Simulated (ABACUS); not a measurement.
Band-structure run of As

The run: band-structure run of As (2 atoms in the cell). Method and program: Kohn-Sham DFT of a periodic cell, PBE, SPMS ONCV 1.0 PBE, no spin polarisation (ABACUS 3.10.1).

The structure derives from an entry of the Crystallography Open Database. It belongs to a series of runs on one base structure; here: bands on the converged density.

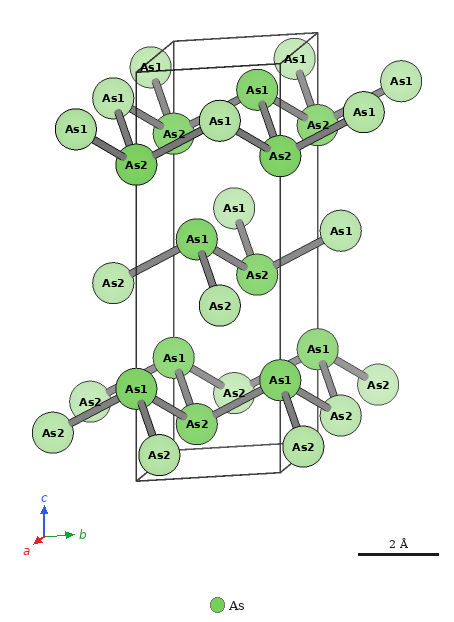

The input geometry (ball-and-stick view of the cell 3 times as large as that of the calculation, set on its symmetry axes, seen slightly off an axis; neighbours outside the cell are drawn fainter; atoms are numbered from 1 in the order of the input). Near neighbours in the crystal (not all of them lie inside the picture): As has 3 As at 2.51 Å.

Input file:
```
INPUT_PARAMETERS
suffix              As
calculation         nscf
basis_type          lcao
pseudo_dir          ./
orbital_dir         ./
symmetry            -1
dft_functional      pbe
ecutwfc             100.0
pseudo_rcut         10
nspin               1
nbands              18
ks_solver           scalapack_gvx
smearing_method     fd
smearing_sigma      0.00367493
scf_thr             1e-07
scf_nmax            100
mixing_type         broyden
mixing_beta         0.7
init_chg            file
out_band            1
```

File STRU:
```
ATOMIC_SPECIES
As 74.9216 33_As_15_1.8_2.1_pbe_n_v1.0.upf

NUMERICAL_ORBITAL
As_confined-atom_7au_1s1p1d.orb

LATTICE_CONSTANT
1.8897261246

LATTICE_VECTORS
1.8807968987 1.0858785957 3.5140619945
-1.8807968987 1.0858785957 3.5140619945
0.0000000000 -2.1717571915 3.5140619945

ATOMIC_POSITIONS
Direct

As
0.0
2
0.2260000000 0.2260000000 0.2260000000 1 1 1
0.7740000000 0.7740000000 0.7740000000 1 1 1
```

File KPT:
```
K_POINTS
13
Line
0.00000000 0.00000000 0.00000000 10 // G
0.50000000 0.00000000 0.00000000 10 // L
0.50000000 0.23032459 -0.23032459 1 // B1
0.76967541 0.50000000 0.23032459 10 // B
0.50000000 0.50000000 0.50000000 10 // Z
0.00000000 0.00000000 0.00000000 10 // G
0.36516229 0.00000000 -0.36516229 1 // X
0.63483771 0.36516229 0.00000000 10 // Q
0.50000000 0.50000000 0.00000000 10 // F
0.63483771 0.63483771 0.23032459 10 // P1
0.50000000 0.50000000 0.50000000 1 // Z
0.50000000 0.00000000 0.00000000 10 // L
0.76967541 0.36516229 0.36516229 1 // P
```

Machine: 4 threads of Intel Xeon (Sapphire Rapids), 16 GiB of memory available, shared host.

Command:
```bash
OMP_NUM_THREADS=1 mpirun -np 4 abacus > log
```

Output:
```
ABACUS v3.10.1

               Atomic-orbital Based Ab-initio Computation at UStc

 ------------------------------------------------------------------------------------

 READING GENERAL INFORMATION
                           global_out_dir = OUT.As/
                           global_in_card = INPUT
                               pseudo_dir = ./
                              orbital_dir = ./
                                    DSIZE = 4
                                    GSIZE = 1

 READING UNITCELL INFORMATION
                                    ntype = 1
                  lattice constant (Bohr) = 1.88973
              lattice constant (Angstrom) = 1

 READING ATOM TYPE 1
                               atom label = As
                      L=0, number of zeta = 1
                      L=1, number of zeta = 1
                      L=2, number of zeta = 1
             number of atom for this type = 2

                        TOTAL ATOM NUMBER = 2
DIRECT COORDINATES
    atom                   x                   y                   z     mag                  vx                  vy                  vz
taud_As1            0.2260000000        0.2260000000        0.2260000000  0.0000        0.0000000000        0.0000000000        0.0000000000
taud_As2            0.7740000000        0.7740000000        0.7740000000  0.0000        0.0000000000        0.0000000000        0.0000000000

                          Volume (Bohr^3) = 290.59
                             Volume (A^3) = 43.0609

 Lattice vectors: (Cartesian coordinate: in unit of a_0)
              +1.8808            +1.08588            +3.51406
              -1.8808            +1.08588            +3.51406
                   +0            -2.17176            +3.51406
 Reciprocal vectors: (Cartesian coordinate: in unit of 2 pi/a_0)
            +0.265845           +0.153486           +0.094857
            -0.265845           +0.153486           +0.094857
                   +0           -0.306971           +0.094857
 The esolver type has been set to : ksdft_lcao

                PAO radial cut off (Bohr) = 10

 Read in pseudopotential file is 33_As_15_1.8_2.1_pbe_n_v1.0.upf
                     pseudopotential type = NC
          exchange-correlation functional = PBE
                 nonlocal core correction = 1
                        valence electrons = 15
                                     lmax = 2
                           number of zeta = 3
                     number of projectors = 6
                           L of projector = 0
                           L of projector = 0
                           L of projector = 1
                           L of projector = 1
                           L of projector = 2
                           L of projector = 2
     initial pseudo atomic orbital number = 18

 SETUP THE ELECTRONS NUMBER
            electron number of element As = 15
      total electron number of element As = 30
            AUTOSET number of electrons:  = 30
                           occupied bands = 15
                                   NLOCAL = 18
                                   NBANDS = 18
                                   NBANDS = 18
                                   NLOCAL = 18

%%%%%%%%%%%%%%%%%%%%%%%%%%%%%%%%%%%%%%%%%%%%%%%%%%%%%%%%%%%%%%%%%%%%%%%%%%%%%%%%%%%%%%%%%%%%%%%%%%%%%%%%%%
 Warning: the number of valence electrons in pseudopotential > 5 for As: [Ar] 3d10 4s2 4p3
 Pseudopotentials with additional electrons can yield (more) accurate outcomes, but may be less efficient.
 If you're confident that your chosen pseudopotential is appropriate, you can safely ignore this warning.
%%%%%%%%%%%%%%%%%%%%%%%%%%%%%%%%%%%%%%%%%%%%%%%%%%%%%%%%%%%%%%%%%%%%%%%%%%%%%%%%%%%%%%%%%%%%%%%%%%%%%%%%%%

 SETUP THE PLANE WAVE BASIS
 energy cutoff for charge/potential (unit:Ry) = 400
            fft grid for charge/potential = [ 50, 50, 50 ]
                        fft grid division = [ 5, 5, 5 ]
        big fft grid for charge/potential = [ 10, 10, 10 ]
                                     nbxx = 300
                                     nrxx = 37500

 SETUP PLANE WAVES FOR CHARGE/POTENTIAL
                    number of plane waves = 39331
                         number of sticks = 1575

 PARALLEL PW FOR CHARGE/POTENTIAL
     PROC   COLUMNS(POT)             PW
        1            393           9832
        2            394           9833
        3            394           9833
        4            394           9833
 --------------- sum -------------------
        4           1575          39331
                            number of |g| = 2670
                                  max |g| = 36.1719
                                  min |g| = 0

----------- Double Check Mixing Parameters Begin ------------
mixing_type: broyden
mixing_beta: 0.7
mixing_gg0: 1
mixing_gg0_min: 0.1
mixing_ndim: 8
----------- Double Check Mixing Parameters End ------------

 SETUP K-POINTS
                                    nspin = 1
                                   nkstot = 94
K-POINTS DIRECT COORDINATES
 KPOINTS    DIRECT_X    DIRECT_Y    DIRECT_Z  WEIGHT
       1  0.00000000  0.00000000  0.00000000  1.0000
       2  0.05000000  0.00000000  0.00000000  1.0000
       3  0.10000000  0.00000000  0.00000000  1.0000
       4  0.15000000  0.00000000  0.00000000  1.0000
       5  0.20000000  0.00000000  0.00000000  1.0000
       6  0.25000000  0.00000000  0.00000000  1.0000
       7  0.30000000  0.00000000  0.00000000  1.0000
       8  0.35000000  0.00000000  0.00000000  1.0000
       9  0.40000000  0.00000000  0.00000000  1.0000
      10  0.45000000  0.00000000  0.00000000  1.0000
      11  0.50000000  0.00000000  0.00000000  1.0000
      12  0.50000000  0.02303246 -0.02303246  1.0000
      13  0.50000000  0.04606492 -0.04606492  1.0000
      14  0.50000000  0.06909738 -0.06909738  1.0000
      15  0.50000000  0.09212984 -0.09212984  1.0000
      16  0.50000000  0.11516229 -0.11516229  1.0000
      17  0.50000000  0.13819475 -0.13819475  1.0000
      18  0.50000000  0.16122721 -0.16122721  1.0000
      19  0.50000000  0.18425967 -0.18425967  1.0000
      20  0.50000000  0.20729213 -0.20729213  1.0000
      21  0.50000000  0.23032459 -0.23032459  1.0000
      22  0.76967541  0.50000000  0.23032459  1.0000
      23  0.74270787  0.50000000  0.25729213  1.0000
      24  0.71574033  0.50000000  0.28425967  1.0000
      25  0.68877279  0.50000000  0.31122721  1.0000
      26  0.66180525  0.50000000  0.33819475  1.0000
      27  0.63483771  0.50000000  0.36516229  1.0000
      28  0.60787016  0.50000000  0.39212984  1.0000
      29  0.58090262  0.50000000  0.41909738  1.0000
      30  0.55393508  0.50000000  0.44606492  1.0000
[... 64 further k points ...]

           k-point number in this process = 94
       minimum distributed K point number = 94

[... K-POINTS CARTESIAN COORDINATES: 94 rows ...]

[... K-POINTS DIRECT COORDINATES: 94 rows ...]

 SETUP PLANE WAVES FOR WAVE FUNCTIONS
     energy cutoff for wavefunc (unit:Ry) = 100
              fft grid for wave functions = [ 50, 50, 50 ]
                    number of plane waves = 5957
                         number of sticks = 451

 PARALLEL PW FOR WAVE FUNCTIONS
     PROC   COLUMNS(POT)             PW
        1            113           1490
        2            113           1489
        3            113           1489
        4            112           1489
 --------------- sum -------------------
        4            451           5957

 SET NONLOCAL PSEUDOPOTENTIAL PROJECTORS
 max number of nonlocal projetors among all species is 6

 -------------------------------------------
 NONSELF-CONSISTENT
 -------------------------------------------

 SETUP SEARCHING RADIUS FOR PROGRAM TO SEARCH ADJACENT ATOMS
                  longest orb rcut (Bohr) = 7
   longest nonlocal projector rcut (Bohr) = 2.14
                     search radius (Bohr) = 18.3
              searching radius is (Bohr)) = 18.3
         searching radius unit is (Bohr)) = 1.89
                         PeriodicBoundary = 1
                        Radius(unit:lat0) = 9.67
                                   glayer = [ 5, 5, 5 ]
                             glayer_minus = [ 4, 4, 4 ]

Find the coordinate range of the input atom(unit:lat0).
                                  min_tau = [ -15, -17.4, -39.8 ]
                                  max_tau = [ 15, 17.4, 50.3 ]
                                BoxNumber = [ 9, 9, 9 ]

 SETUP EXTENDED REAL SPACE GRID FOR GRID INTEGRATION
                          real space grid = [ 50, 50, 50 ]
                 big cell numbers in grid = [ 10, 10, 10 ]
             meshcell numbers in big cell = [ 5, 5, 5 ]
                        extended fft grid = [ 12, 12, 12 ]
                dimension of extened grid = [ 35, 35, 35 ]
                            UnitCellTotal = 125
              Atom number in sub-FFT-grid = 2
    Local orbitals number in sub-FFT-grid = 18
                                ParaV.nnr = 4255
                                 init_chg = file
 try to read charge from file
 Read in the charge density: OUT.As//As-CHARGE-DENSITY.restart

 LCAO ALGORITHM --------------- ION=   1  ELEC=   1--------------------------------
[... levels at 94 k points of this process ...]

 Density error is 0.00000000000
----------------------------------------------------------
     Energy           Rydberg                 eV
----------------------------------------------------------
 E_KohnSham     -395.6545972026      -5383.1569618505
 E_KS(sigma->0) -395.6544826839      -5383.1554037438
 E_Harris       -395.6545972026      -5383.1569618505
 E_band         -32.0070117854       -435.4777362340
 E_one_elec     -175.0916032697      -2382.2434764238
 E_Hartree      101.1276543141       1375.9123240457
 E_xc           -82.3488874035       -1120.4140926477
 E_Ewald        -239.3415318061      -3256.4086006112
 E_entropy(-TS) -0.0002290374        -0.0031162133
 E_descf        0.0000000000         0.0000000000
 E_exx          0.0000000000         0.0000000000
 E_Fermi        0.8961095256         12.1921955798
----------------------------------------------------------

 charge density convergence is achieved
 final etot is -5383.1569619 eV
 EFERMI = 12.192195580 eV

 STATE ENERGY(eV) AND OCCUPATIONS    NSPIN == 1
 1/94 kpoint (Cartesian) = 0.0000 0.0000 0.0000 (1231 pws)
       1       -24.5971      0.0212766
       2       -24.5971      0.0212766
       3       -24.5515      0.0212766
       4       -24.5515      0.0212766
       5       -24.4492      0.0212766
       6       -24.4492      0.0212766
       7       -24.4408      0.0212766
       8       -24.3983      0.0212766
       9       -24.3983      0.0212766
      10       -24.3862      0.0212766
      11       -3.45445      0.0212766
      12        6.06942      0.0212766
      13        9.56589      0.0212766
      14        9.77321      0.0212766
      15        9.77321      0.0212766
      16        14.2125    6.02620e-20
      17        15.0933    1.34739e-27
      18        15.0933    1.34739e-27

 2/94 kpoint (Cartesian) = 0.013292 0.0076743 0.0047428 (1230 pws)
       1       -24.5970      0.0212766
       2       -24.5964      0.0212766
       3       -24.5511      0.0212766
       4       -24.5508      0.0212766
       5       -24.4505      0.0212766
       6       -24.4496      0.0212766
       7       -24.4393      0.0212766
       8       -24.4000      0.0212766
       9       -24.3986      0.0212766
      10       -24.3855      0.0212766
      11       -3.42068      0.0212766
      12        5.93697      0.0212766
      13        9.58051      0.0212766
      14        9.74628      0.0212766
      15        9.76764      0.0212766
      16        14.2500    2.84576e-20
      17        15.0191    5.93698e-27
      18        15.0620    2.51924e-27

 3/94 kpoint (Cartesian) = 0.026584 0.015349 0.0094857 (1230 pws)
       1       -24.5969      0.0212766
       2       -24.5946      0.0212766
       3       -24.5500      0.0212766
       4       -24.5487      0.0212766
       5       -24.4532      0.0212766
       6       -24.4505      0.0212766
       7       -24.4361      0.0212766
       8       -24.4043      0.0212766
       9       -24.3995      0.0212766
      10       -24.3844      0.0212766
      11       -3.31950      0.0212766
      12        5.56654      0.0212766
      13        9.51764      0.0212766
      14        9.66994      0.0212766
      15        9.86491      0.0212766
      16        14.3018    1.00908e-20
      17        14.8374    2.25055e-25
      18        14.9709    1.55803e-26

 4/94 kpoint (Cartesian) = 0.039877 0.023023 0.014229 (1227 pws)
       1       -24.5966      0.0212766
       2       -24.5917      0.0212766
       3       -24.5482      0.0212766
       4       -24.5454      0.0212766
       5       -24.4562      0.0212766
       6       -24.4522      0.0212766
       7       -24.4324      0.0212766
       8       -24.4102      0.0212766
       9       -24.4009      0.0212766
      10       -24.3836      0.0212766
      11       -3.15142      0.0212766
      12        5.01896      0.0212766
      13        9.38840      0.0212766
      14        9.55607      0.0212766
      15        10.0682      0.0212766
      16        14.1918    9.10584e-20
      17        14.6881    4.45348e-24
      18        14.8283    2.69533e-25

 5/94 kpoint (Cartesian) = 0.053169 0.030697 0.018971 (1225 pws)
       1       -24.5962      0.0212766
       2       -24.5880      0.0212766
       3       -24.5455      0.0212766
       4       -24.5411      0.0212766
       5       -24.4592      0.0212766
       6       -24.4543      0.0212766
       7       -24.4284      0.0212766
       8       -24.4170      0.0212766
       9       -24.4028      0.0212766
      10       -24.3835      0.0212766
      11       -2.91750      0.0212766
      12        4.35821      0.0212766
      13        9.26698      0.0212766
      14        9.42066      0.0212766
      15        10.3125      0.0212766
      16        13.8753    5.11510e-17
      17        14.6005    2.57072e-23
      18        14.6482    9.89333e-24

 6/94 kpoint (Cartesian) = 0.066461 0.038371 0.023714 (1223 pws)
       1       -24.5956      0.0212766
       2       -24.5840      0.0212766
       3       -24.5419      0.0212766
       4       -24.5362      0.0212766
       5       -24.4621      0.0212766
       6       -24.4571      0.0212766
       7       -24.4258      0.0212766
       8       -24.4231      0.0212766
       9       -24.4048      0.0212766
      10       -24.3841      0.0212766
      11       -2.61979      0.0212766
      12        3.63729      0.0212766
      13        9.17863      0.0212766
      14        9.28009      0.0212766
      15        10.5730      0.0212766
      16        13.4998    9.34163e-14
      17        14.4445    5.81576e-22
      18        14.4486    5.36288e-22

[... levels at 88 further k points ...]

 --------------------------------------------
 !FINAL_ETOT_IS -5383.156961850451 eV
 --------------------------------------------

 Output bands in file: OUT.As/BANDS_1.dat
```

Standard output:
```
ABACUS v3.10.1

               Atomic-orbital Based Ab-initio Computation at UStc

%%%%%%%%%%%%%%%%%%%%%%%%%%%%%%%%%%%%%%%%%%%%%%%%%%%%%%%%%%%%%%%%%%%%%%%%%%%%%%%%%%%%%%%%%%%%%%%%%%%%%%%%%
 Warning: the number of valence electrons in pseudopotential > 5 for As: [Ar] 3d10 4s2 4p3
 Pseudopotentials with additional electrons can yield (more) accurate outcomes, but may be less efficient.
 If you're confident that your chosen pseudopotential is appropriate, you can safely ignore this warning.
%%%%%%%%%%%%%%%%%%%%%%%%%%%%%%%%%%%%%%%%%%%%%%%%%%%%%%%%%%%%%%%%%%%%%%%%%%%%%%%%%%%%%%%%%%%%%%%%%%%%%%%%%

 UNIFORM GRID DIM        : 50 * 50 * 50
 UNIFORM GRID DIM(BIG)   : 10 * 10 * 10
 ---------------------------------------------------------
 ---------------------------------------------------------
 SPIN    KPOINTS         PROCESSORS  THREADS     NBASE
 1       94              4           4           18
 ---------------------------------------------------------
 Use Systematically Improvable Atomic bases
 ---------------------------------------------------------
 ELEMENT ORBITALS        NBASE       NATOM       XC
 As      1s1p1d-7au      9           2
 ---------------------------------------------------------
 Initial plane wave basis and FFT box
 ---------------------------------------------------------
 -------------------------------------------
 NONSELF-CONSISTENT :
 -------------------------------------------
 START CHARGE      : file
 ITER       ETOT/eV          EDIFF/eV         DRHO     TIME/s
 GV1     -5.38315696e+03   0.00000000e+00   0.0000e+00   0.25
```

Key numbers:

- outcome: converged
- space group (tolerance 0.01 Å): R-3m (166)
- electrons treated: 30
- Fermi energy of the self-consistent step: 12.274 eV
- wall time: 0.63 s (CPU time 2.3 s)
- peak memory: 0.36 GiB

Remarks:

Settings chosen away from the usual ones: bands on the converged density. The settings depart from the standard set-up of this series, which can bear on the numbers. Points of doubt noted for this run: home made orbitals.
